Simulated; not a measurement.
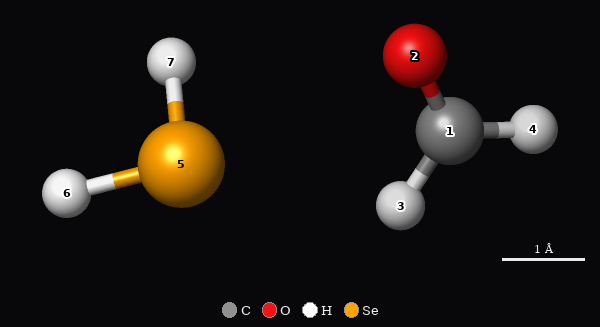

Figure 1. The input geometry (ball-and-stick view, seen at a tilt; atoms are numbered from 1 in the order of the input). Bond lengths as drawn: C–H 1.11 Å, C–O 1.20 Å and H–Se 1.46 to 1.47 Å.

## Run report: CH₄OSe, single-point calculation

- system: CH₄OSe, SMILES C=O.[SeH2]
- method: RKS PBE0-D4/def2-SVP

The geometry is a complex of two molecules. The geometry comes from this level: PBE0-D4/def2-TZVP.

The input:
```yaml
crystal:
  periodic: [false, false, false]
  atoms:
    - {symbol: C, position_ang: [0.025837, -0.154615, -1.691855]}
    - {symbol: O, position_ang: [-0.471973, 0.823185, -1.212736]}
    - {symbol: H, position_ang: [0.552536, -0.903847, -1.069534]}
    - {symbol: H, position_ang: [-0.017519, -0.355242, -2.780619]}
    - {symbol: Se, position_ang: [0.500199, 0.380778, 1.866323]}
    - {symbol: H, position_ang: [0.363705, -0.238196, 3.191293]}
    - {symbol: H, position_ang: [-0.952784, 0.447836, 1.697128]}
basis:
  gaussian: {orbitals: def2-SVP}
hamiltonian: {xc: pbe0, dispersion: d4}
```

Launch command:
```bash
dft run in.yaml --threads 4 --pin off --events-out ev --progress --plain --max-ram 9574MiB
```

Output:
```
Functional definition: PBE0
  name "PBE0"
  cite "Adamo & Barone, J. Chem. Phys. 110, 6158 (1999) doi:10.1063/1.478522"
  cite "Perdew, Burke & Ernzerhof, Phys. Rev. Lett. 77, 3865 (1996) doi:10.1103/PhysRevLett.77.3865"
  parent pbe
  parameter a = 0.25
  parameter kappa = 0.804
  parameter beta = 0.06672455060314922
  exchange = (1 - a)*pbe_x(kappa = kappa, mu = beta*pi^2/3) + a*exact_x
  correlation = pbe_c(beta = beta)
792 factors; integrals over basis functions are off by at most 1.2e-3 eV
mean field evaluation 1: about -68473.9633 eV, gradient 3.3e1 eV
mean field evaluation 2: about -68469.9774 eV, gradient 5.7e1 eV
mean field evaluation 4: about -68476.1169 eV, gradient 1.5e0 eV
mean field evaluation 8: about -68476.2091 eV, gradient 1.1e-1 eV
mean field evaluation 16: about -68476.2091 eV, gradient 1.3e-5 eV
mean field -68476.20913433 eV, -2516.4542708449 hartree, gradient 1.3e-5 eV, S^2 0.000000; 0 other end points of the search recorded, 0 dependent functions left out
reference -68476.20915444 eV, -2516.4542715839 hartree; 26, 26 occupied and 54, 54 virtual orbitals, 792 factors
Total energy: -68476.28356652 eV, -2516.4570061777 hartree
```

Key numbers:

```tsv
quantity	value
outcome	converged
total energy	−68476.2836 eV
mean-field energy	−68476.2092 eV
dispersion energy	−0.0744 eV
SCF solution under orbital rotations	stable
hardware	4 threads of Intel Xeon @ 2.50GHz, 31 GiB of memory available, shared host
wall time	0.7 s (CPU time 2.2 s)
peak memory	0.42 GiB
```
